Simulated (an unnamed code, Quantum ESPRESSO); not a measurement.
**CeMg (Pm-3m): zone-centre phonons**

Which modes does CeMg (Pm-3m) have at the zone centre?

Calculated with Quantum ESPRESSO 7.5; DFT PBEsol, scalar-relativistic, plane waves, PseudoDojo norm-conserving, 4f in core pseudopotentials.

## 1. The structure

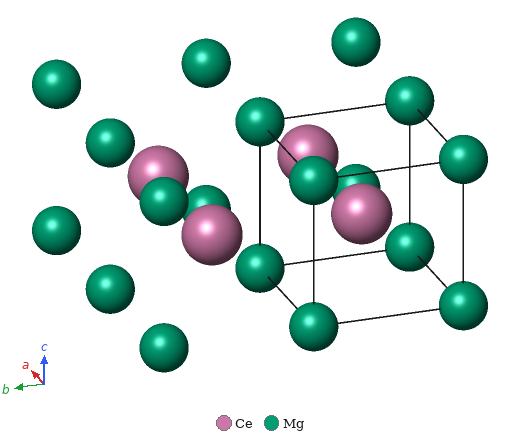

The cell as given, from a free direction (cerium pink, magnesium teal). 2×2×1 cells are drawn. Some periodic images of atoms are drawn too.

## 2. A probe with smearing

A cheap run with smearing and empty bands tells whether the crystal has a gap, which decides between fixed occupations and smearing later on.

Contents of probe.in:

```
&CONTROL
  calculation = 'scf'
  prefix      = 'x'
  outdir      = './tmp'
  pseudo_dir  = './pseudo'
  tprnfor     = .true.
  tstress     = .true.
  verbosity   = 'high'
/
&SYSTEM
  ibrav       = 0
  nat         = 2
  ntyp        = 2
  ecutwfc     = 76.0
  input_dft   = 'pbesol'
  occupations = 'smearing'
  smearing    = 'gaussian'
  degauss     = 0.01
/
&ELECTRONS
  conv_thr         = 1.0d-07
  mixing_beta      = 0.7
  electron_maxstep = 100
/
ATOMIC_SPECIES
 Ce    140.1160  Ce.upf
 Mg     24.3050  Mg.upf
CELL_PARAMETERS angstrom
     3.898000000    0.000000000    0.000000000
     0.000000000    3.898000000    0.000000000
     0.000000000    0.000000000    3.898000000
ATOMIC_POSITIONS crystal
 Ce     0.500000000   0.500000000   0.500000000
 Mg     0.000000000   0.000000000   0.000000000
K_POINTS automatic
 6 6 6 0 0 0
```

Started as:

```sh
OMP_NUM_THREADS=1 mpirun -n 4 pw.x -nk 4 -in probe.in > probe.out
```

Output:

```text
[banners, grids, parts of the stress and lines that vanish by symmetry left out]
Program PWSCF v.7.5
     IMPORTANT: XC functional enforced from input :
     Exchange-correlation= PBESOL
                           (   1   4  10   8   0   0   0)
[...]
kinetic-energy cutoff     =      76.0000  Ry
     charge density cutoff     =     304.0000  Ry
     scf convergence threshold =      1.0E-07
[...]
Exchange-correlation= PBESOL
                           (   1   4  10   8   0   0   0)
[...]
48 Sym. Ops., with inversion, found
[...]
(     0          1          0      )
                  (     0          0          1      )
[...]
(  0.0000000  1.0000000  0.0000000 )
                  (  0.0000000  0.0000000  1.0000000 )
[...]
(     0         -1          0      )
[...]
(  0.0000000 -1.0000000  0.0000000 )
[...]
(     0          0          1      )
                  (     1          0          0      )
[...]
( -1.0000000  0.0000000  0.0000000 )
                  (  0.0000000  1.0000000  0.0000000 )
[...]
number of k points=    20  Gaussian smearing, width (Ry)=  0.0100
[...]
End of self-consistent calculation
[...]
the Fermi energy is     8.7021 ev
!    total energy              =    -189.97016184 Ry
[...]
convergence has been achieved in   5 iterations
[...]
atom    1 type  1   force =     0.00000000    0.00000000    0.00000000
     atom    2 type  2   force =     0.00000000    0.00000000    0.00000000
[...]
Total force =     0.000000     Total SCF correction =     0.000000
[...]
total   stress  (Ry/bohr**3)                   (kbar)     P=       -3.48
[...]
XML data file, charge density, pseudopotentials, collected wavefunctions

   JOB DONE.
```

It took 4.3 s on 4 MPI ranks of Intel Xeon Platinum 8488C (Sapphire Rapids), shared host; 15 s of CPU time.

This step gave:

| Quantity | Value |
| --- | --- |
| volume per atom | 29.61 Å³ |
| pressure | -0.3480 GPa |
| gap on the k-mesh | 0 eV |

No gap opens on this mesh, so smearing is kept; the start stands at -0.35 GPa.

## 3. Relaxing the cell and atoms

The harmonic expansion starts where the forces on the atoms vanish, and stress shifts the frequencies, so cell and atoms are relaxed with tight thresholds.

Contents of relax.in:

```
&CONTROL
  calculation   = 'vc-relax'
  prefix        = 'x'
  outdir        = './tmp'
  pseudo_dir    = './pseudo'
  tprnfor       = .true.
  tstress       = .true.
  forc_conv_thr = 2.0d-05
  etot_conv_thr = 1.0d-07
  nstep         = 40
/
&SYSTEM
  ibrav       = 0
  nat         = 2
  ntyp        = 2
  ecutwfc     = 76.0
  input_dft   = 'pbesol'
  occupations = 'smearing'
  smearing    = 'mv'
  degauss     = 0.02
/
&ELECTRONS
  conv_thr         = 1.0d-11
  mixing_beta      = 0.7
  electron_maxstep = 100
/
&IONS
/
&CELL
  press_conv_thr = 0.1
/
ATOMIC_SPECIES
 Ce    140.1160  Ce.upf
 Mg     24.3050  Mg.upf
CELL_PARAMETERS angstrom
     3.898000000    0.000000000    0.000000000
     0.000000000    3.898000000    0.000000000
     0.000000000    0.000000000    3.898000000
ATOMIC_POSITIONS crystal
 Ce     0.500000000   0.500000000   0.500000000
 Mg     0.000000000   0.000000000   0.000000000
K_POINTS automatic
 8 8 8 0 0 0
```

Started as:

```sh
OMP_NUM_THREADS=1 mpirun -n 4 pw.x -nk 4 -in relax.in > relax.out
```

Output:

```text
[banners, grids, parts of the stress and lines that vanish by symmetry left out]
[banner, memory and clock lines left out]
Program PWSCF v.7.5

[...]
Exchange-correlation= PBESOL
                           (   1   4  10   8   0   0   0)
[...]
kinetic-energy cutoff     =      76.0000  Ry
     charge density cutoff     =     304.0000  Ry
     scf convergence threshold =      1.0E-11
[...]
energy convergence thresh.=      1.0E-07
     force convergence thresh. =      2.0E-05
     press convergence thresh. =      1.0E-01
     Exchange-correlation= PBESOL
                           (   1   4  10   8   0   0   0)
[...]
48 Sym. Ops., with inversion, found
[...]
number of k points=    35  Marzari-Vanderbilt smearing, width (Ry)=  0.0200
[...]
End of self-consistent calculation
[...]
the Fermi energy is     8.7628 ev
!    total energy              =    -189.97053330 Ry
[...]
convergence has been achieved in   8 iterations
[...]
atom    1 type  1   force =     0.00000000    0.00000000    0.00000000
     atom    2 type  2   force =     0.00000000    0.00000000    0.00000000
     Total force =     0.000000     Total SCF correction =     0.000000
[...]
total   stress  (Ry/bohr**3)                   (kbar)     P=       -6.28
[...]
number of bfgs steps    =   0
[...]
CELL_PARAMETERS (angstrom)
[...]
ATOMIC_POSITIONS (crystal)
Ce               0.5000000000        0.5000000000        0.5000000000
Mg               0.0000000000        0.0000000000        0.0000000000
[...]
New effective cutoffs (rho, wfc):  304.05   76.16
[...]
End of self-consistent calculation
[...]
the Fermi energy is     8.7974 ev
!    total energy              =    -189.97058186 Ry
[...]
convergence has been achieved in   4 iterations
[...]
atom    1 type  1   force =     0.00000000    0.00000000    0.00000000
     atom    2 type  2   force =     0.00000000    0.00000000    0.00000000
     Total force =     0.000000     Total SCF correction =     0.000000
[...]
total   stress  (Ry/bohr**3)                   (kbar)     P=       -4.91
[...]
number of bfgs steps    =   1
[...]
CELL_PARAMETERS (angstrom)
[...]
ATOMIC_POSITIONS (crystal)
Ce               0.5000000000        0.5000000000        0.5000000000
Mg               0.0000000000        0.0000000000        0.0000000000
[...]
New effective cutoffs (rho, wfc):  305.02   76.40
[...]
End of self-consistent calculation
[...]
the Fermi energy is     8.8495 ev
!    total energy              =    -189.97063220 Ry
[...]
convergence has been achieved in   6 iterations
[...]
atom    1 type  1   force =     0.00000000    0.00000000    0.00000000
     atom    2 type  2   force =     0.00000000    0.00000000    0.00000000
     Total force =     0.000000     Total SCF correction =     0.000000
[...]
total   stress  (Ry/bohr**3)                   (kbar)     P=       -2.84
[...]
number of bfgs steps    =   2
[...]
CELL_PARAMETERS (angstrom)
[...]
ATOMIC_POSITIONS (crystal)
[...]
New effective cutoffs (rho, wfc):  306.36   76.74
[...]
End of self-consistent calculation
[...]
the Fermi energy is     8.9209 ev
!    total energy              =    -189.97065710 Ry
[...]
convergence has been achieved in   6 iterations
[...]
atom    1 type  1   force =     0.00000000    0.00000000    0.00000000
     atom    2 type  2   force =     0.00000000    0.00000000    0.00000000
     Total force =     0.000000     Total SCF correction =     0.000000
[...]
total   stress  (Ry/bohr**3)                   (kbar)     P=        0.02
[...]
number of bfgs steps    =   3
[...]
small trust_radius: resetting bfgs history
[...]
CELL_PARAMETERS (angstrom)
[...]
ATOMIC_POSITIONS (crystal)
[...]
New effective cutoffs (rho, wfc):  306.36   76.74
[...]
End of self-consistent calculation
[...]
the Fermi energy is     8.9208 ev
!    total energy              =    -189.97065710 Ry
[...]
convergence has been achieved in   2 iterations
[...]
atom    1 type  1   force =     0.00000000    0.00000000    0.00000000
     atom    2 type  2   force =     0.00000000    0.00000000    0.00000000
     Total force =     0.000000     Total SCF correction =     0.000000
[...]
total   stress  (Ry/bohr**3)                   (kbar)     P=        0.01
[...]
bfgs converged in   5 scf cycles and   4 bfgs steps
[...]
End of BFGS Geometry Optimization
     Final enthalpy           =    -189.9706570988 Ry
     File ./tmp/x.bfgs deleted, as requested
[...]
CELL_PARAMETERS (angstrom)
[...]
ATOMIC_POSITIONS (crystal)
Ce               0.5000000000        0.5000000000        0.5000000000
Mg               0.0000000000        0.0000000000        0.0000000000
[...]
Final scf calculation at the relaxed structure.
[...]
kinetic-energy cutoff     =      76.0000  Ry
     charge density cutoff     =     304.0000  Ry
     scf convergence threshold =      1.0E-13
[...]
press convergence thresh. =      1.0E-01
     Exchange-correlation= PBESOL
                           (   1   4  10   8   0   0   0)
[...]
48 Sym. Ops., with inversion, found
[...]
number of k points=    35  Marzari-Vanderbilt smearing, width (Ry)=  0.0200
[...]
c_bands:  1 eigenvalues not converged
[...]
End of self-consistent calculation
[...]
the Fermi energy is     8.9209 ev
!    total energy              =    -189.97054413 Ry
[...]
convergence has been achieved in   9 iterations
[...]
atom    1 type  1   force =     0.00000000    0.00000000    0.00000000
     atom    2 type  2   force =     0.00000000    0.00000000    0.00000000
     Total force =     0.000000     Total SCF correction =     0.000000
[...]
total   stress  (Ry/bohr**3)                   (kbar)     P=       -0.68
[...]
XML data file, charge density, pseudopotentials, collected wavefunctions
```

Elapsed: 32 s, on 4 MPI ranks; 2.1 min of CPU time.

The steps of the relaxation:

```
step  energy less that of the first step (eV)  largest force (eV/Å)  pressure (GPa)  volume (Å³)
   1                                   0.0000                0.0000           -0.63        59.23
   2                                  -0.0007                0.0000           -0.49        59.04
   3                                  -0.0013                0.0000           -0.28        58.76
   4                                  -0.0017                0.0000            0.00        58.37
   5                                  -0.0017                0.0000            0.00        58.37
   6                                  -0.0001                0.0000           -0.07        58.37
```

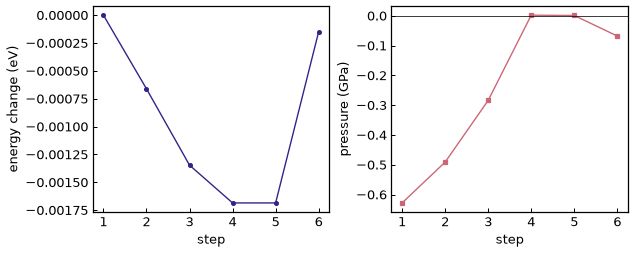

Energy and pressure along the relaxation.

```csv
"conventional cell, symmetrised",before,after,change
a (Å),3.898,3.879,-0.5 %
b (Å),3.898,3.879,-0.5 %
c (Å),3.898,3.879,-0.5 %
volume (Å³/atom),29.61,29.19,-1.4 %
```

Final coordinates:

```xyz
2
Lattice="3.8791 0.0000 0.0000 0.0000 3.8791 0.0000 0.0000 0.0000 3.8791" Properties=species:S:1:pos:R:3 pbc="T T T"
Ce    1.9396    1.9396    1.9396
Mg    0.0000    0.0000    0.0000
```

The last row of the table of steps is pw.x's closing run on a basis chosen anew for the final cell, so its energy can jump.

This step gave:

```yaml
volume_per_atom: 29.19 Å³
pressure: -0.068 GPa
```

The volume changes by -1.4 % from the cell with which this run began.

## 4. Ground state

The response is built on this ground state, so it is converged far tighter than an energy would need. Smearing stays on, as the first look found no gap above 0.3 eV.

Contents of scf.in:

```
&CONTROL
  calculation = 'scf'
  prefix      = 'x'
  outdir      = './tmp'
  pseudo_dir  = './pseudo'
  tprnfor     = .true.
  tstress     = .true.
/
&SYSTEM
  ibrav       = 0
  nat         = 2
  ntyp        = 2
  ecutwfc     = 76.0
  input_dft   = 'pbesol'
  occupations = 'smearing'
  smearing    = 'mv'
  degauss     = 0.02
/
&ELECTRONS
  conv_thr         = 1.0d-12
  mixing_beta      = 0.7
  electron_maxstep = 100
/
ATOMIC_SPECIES
 Ce    140.1160  Ce.upf
 Mg     24.3050  Mg.upf
CELL_PARAMETERS angstrom
     3.879139192    0.000000000    0.000000000
     0.000000000    3.879139192    0.000000000
     0.000000000    0.000000000    3.879139192
ATOMIC_POSITIONS crystal
 Ce     0.500000000   0.500000000   0.500000000
 Mg     0.000000000   0.000000000   0.000000000
K_POINTS automatic
 8 8 8 0 0 0
```

Started as:

```sh
OMP_NUM_THREADS=1 mpirun -n 4 pw.x -nk 4 -in scf.in > scf.out
```

Output:

```text
[banners, grids, parts of the stress and lines that vanish by symmetry left out]
[banner, memory and clock lines left out]
Program PWSCF v.7.5

[...]
Exchange-correlation= PBESOL
                           (   1   4  10   8   0   0   0)
[...]
kinetic-energy cutoff     =      76.0000  Ry
     charge density cutoff     =     304.0000  Ry
     scf convergence threshold =      1.0E-12
[...]
Exchange-correlation= PBESOL
                           (   1   4  10   8   0   0   0)
[...]
48 Sym. Ops., with inversion, found
[...]
number of k points=    35  Marzari-Vanderbilt smearing, width (Ry)=  0.0200
[...]
End of self-consistent calculation
[...]
the Fermi energy is     8.9209 ev
!    total energy              =    -189.97054413 Ry
[...]
convergence has been achieved in   9 iterations
[...]
atom    1 type  1   force =     0.00000000    0.00000000    0.00000000
     atom    2 type  2   force =     0.00000000    0.00000000    0.00000000
     Total force =     0.000000     Total SCF correction =     0.000000
[...]
total   stress  (Ry/bohr**3)                   (kbar)     P=       -0.68
[...]
XML data file, charge density, pseudopotentials, collected wavefunctions
```

It took 9.2 s on 4 MPI ranks.

The cell stands at -0.068 GPa, close enough for phonons.

## 5. Linear response at Γ

At q = 0 one unit cell holds all displacements; symmetry groups them into irreducible representations that are solved one by one. With smeared occupations no response to a homogeneous field can be asked.

Contents of ph.in:

```
phonons
&INPUTPH
  prefix       = 'x'
  outdir       = './tmp'
  fildyn       = 'g.dyn'
  tr2_ph       = 1.0d-18
  alpha_mix(1) = 0.4
  nmix_ph      = 8
/
0.000000000 0.000000000 0.000000000
```

Started as:

```sh
OMP_NUM_THREADS=1 mpirun -n 4 ph.x -nk 4 -in ph.in > ph.out
```

Output:

```text
[banners, grids, parts of the stress and lines that vanish by symmetry left out]
[banner, memory and clock lines left out]
Program PHONON v.7.5

     ./tmp/x.save/

     IMPORTANT: XC functional enforced from input :
     Exchange-correlation= PBESOL
                           (   1   4  10   8   0   0   0)
     Any further DFT definition will be discarded
     Please, verify this is what you really want

     G-vector sticks info

     Reading collected, re-writing distributed wavefunctions in ./tmp/

     Number and degeneracy of irreps per q-point
       N         xq(1)         xq(2)         xq(3)   N irreps
       1   0.000000000   0.000000000   0.000000000       2
        3   3

     Calculation of q =    0.0000000   0.0000000   0.0000000

     phonons

     bravais-lattice index     =            0
     lattice parameter (alat)  =       7.3305  a.u.
     unit-cell volume          =     393.9152 (a.u.)^3
     number of atoms/cell      =            2
     number of atomic types    =            2
     kinetic-energy cut-off    =      76.0000  Ry
     charge density cut-off    =     304.0000  Ry
     convergence threshold     =      1.0E-18
     beta                      =       0.4000
     number of iterations used =            8
     Exchange-correlation= PBESOL
                           (   1   4  10   8   0   0   0)

     celldm(1)=    7.33051  celldm(2)=    0.00000  celldm(3)=    0.00000
     celldm(4)=    0.00000  celldm(5)=    0.00000  celldm(6)=    0.00000

     crystal axes: (cart. coord. in units of alat)
               a(1) = (  1.0000  0.0000  0.0000 )
               a(2) = (  0.0000  1.0000  0.0000 )
               a(3) = (  0.0000  0.0000  1.0000 )

     reciprocal axes: (cart. coord. in units 2 pi/alat)
               b(1) = (  1.0000  0.0000  0.0000 )
               b(2) = (  0.0000  1.0000  0.0000 )
               b(3) = (  0.0000  0.0000  1.0000 )

     Atoms inside the unit cell:

     Cartesian axes

     site n.  atom      mass           positions (alat units)
        1  Ce    140.1160   tau(    1) = (    0.50000    0.50000    0.50000  )
        2  Mg     24.3050   tau(    2) = (    0.00000    0.00000    0.00000  )

     Computing dynamical matrix for
                    q = (   0.0000000   0.0000000   0.0000000 )

     49 Sym.Ops. (with q -> -q+G )

     G cutoff =  413.7922  (  35273 G-vectors)     FFT grid: ( 45, 45, 45)

     number of k points=    35  Marzari-Vanderbilt smearing, width (Ry)=  0.0200
                       cart. coord. in units 2pi/alat
        k(    1) = (   0.0000000   0.0000000   0.0000000), wk =   0.0039062
        k(    2) = (   0.0000000   0.0000000   0.1250000), wk =   0.0234375
        k(    3) = (   0.0000000   0.0000000   0.2500000), wk =   0.0234375
        [... further k-points left out ...]

     PseudoPot. # 1 for Ce read from file:
     ./pseudo/Ce.upf
     Pseudo is Norm-conserving + core correction, Zval = 11.0
     Using radial grid of 1804 points,  7 beta functions with:
                l(1) =   0
                l(2) =   0
                l(3) =   1
                l(4) =   1
                l(5) =   2
                l(6) =   2
                l(7) =   3

     PseudoPot. # 2 for Mg read from file:
     ./pseudo/Mg.upf
     Pseudo is Norm-conserving, Zval = 10.0
     Using radial grid of 1510 points,  4 beta functions with:
                l(1) =   0
                l(2) =   0
                l(3) =   1
                l(4) =   1

     Mode symmetry, O_h (m-3m)  point group:

     Atomic displacements:
     There are    2 irreducible representations

     Representation     1      3 modes -  To be done

     Representation     2      3 modes -  To be done

     Alpha used in Ewald sum =   2.8000

     Representation #   1 modes #   1   2   3

     Self-consistent Calculation
      thresh= 1.000E-02 alpha_mix =  0.400 |ddv_scf|^2 =  1.573E-06
      thresh= 1.254E-04 alpha_mix =  0.400 |ddv_scf|^2 =  1.506E-07
      thresh= 3.881E-05 alpha_mix =  0.400 |ddv_scf|^2 =  1.016E-08
      thresh= 1.008E-05 alpha_mix =  0.400 |ddv_scf|^2 =  3.398E-10
      thresh= 1.843E-06 alpha_mix =  0.400 |ddv_scf|^2 =  7.920E-12
      thresh= 2.814E-07 alpha_mix =  0.400 |ddv_scf|^2 =  5.809E-13
      thresh= 7.622E-08 alpha_mix =  0.400 |ddv_scf|^2 =  2.697E-15
      thresh= 5.193E-09 alpha_mix =  0.400 |ddv_scf|^2 =  1.043E-17
      thresh= 3.230E-10 alpha_mix =  0.400 |ddv_scf|^2 =  1.157E-18
      thresh= 1.076E-10 alpha_mix =  0.400 |ddv_scf|^2 =  9.090E-21

     End of self-consistent calculation

     Convergence has been achieved

     Representation #   2 modes #   4   5   6

     Self-consistent Calculation
      thresh= 1.000E-02 alpha_mix =  0.400 |ddv_scf|^2 =  4.088E-07
      thresh= 6.394E-05 alpha_mix =  0.400 |ddv_scf|^2 =  1.294E-08
      thresh= 1.137E-05 alpha_mix =  0.400 |ddv_scf|^2 =  8.060E-10
      thresh= 2.839E-06 alpha_mix =  0.400 |ddv_scf|^2 =  5.756E-12
      thresh= 2.399E-07 alpha_mix =  0.400 |ddv_scf|^2 =  2.557E-13
      thresh= 5.057E-08 alpha_mix =  0.400 |ddv_scf|^2 =  3.833E-14
      thresh= 1.958E-08 alpha_mix =  0.400 |ddv_scf|^2 =  7.379E-16
      thresh= 2.716E-09 alpha_mix =  0.400 |ddv_scf|^2 =  4.987E-18
      thresh= 2.233E-10 alpha_mix =  0.400 |ddv_scf|^2 =  1.262E-18
      thresh= 1.123E-10 alpha_mix =  0.400 |ddv_scf|^2 =  4.055E-21

     End of self-consistent calculation

     Convergence has been achieved

     Number of q in the star =    1
     List of q in the star:
          1   0.000000000   0.000000000   0.000000000

     Diagonalizing the dynamical matrix

     q = (    0.000000000   0.000000000   0.000000000 )

 **************************************************************************
     freq (    1) =       0.482836 [THz] =      16.105663 [cm-1]
     freq (    2) =       0.482836 [THz] =      16.105663 [cm-1]
     freq (    3) =       0.482836 [THz] =      16.105663 [cm-1]
     freq (    4) =       6.321183 [THz] =     210.851974 [cm-1]
     freq (    5) =       6.321183 [THz] =     210.851974 [cm-1]
     freq (    6) =       6.321183 [THz] =     210.851974 [cm-1]
 **************************************************************************

     Mode symmetry, O_h (m-3m)  point group:

     freq (   1-   3) =         16.1  [cm-1]   --> T_1u G_15  G_4- I
     freq (   4-   6) =        210.9  [cm-1]   --> T_1u G_15  G_4- I
```

The job ended after 2.3 min (4 MPI ranks; 9.2 min of CPU time).

This step gave:

- largest acoustic frequency at the zone centre before the sum rule: 16.11 cm⁻¹
- highest optical zone-centre mode (no LO-TO term): 210.8 cm⁻¹
- lowest optical zone-centre mode: 210.8 cm⁻¹

The acoustic modes at Γ come out as far as 16.1 cm⁻¹ from zero, where they should vanish, a sizeable error of basis and grid or of the response kernel of this functional.

(Part 1 of 2 ends here.)

[Host names and launcher messages were left out of these logs when they were recorded.]

[Logs are printed without paths, hosts, clocks, repeated set-up lines and the standing remarks that a program may print on its own settings, such as how far it seeks lower states.]

[Hosts, paths, dates, database ids (printed as entryN), source tags and the programs' standing remarks are cut or masked in the printed files.]
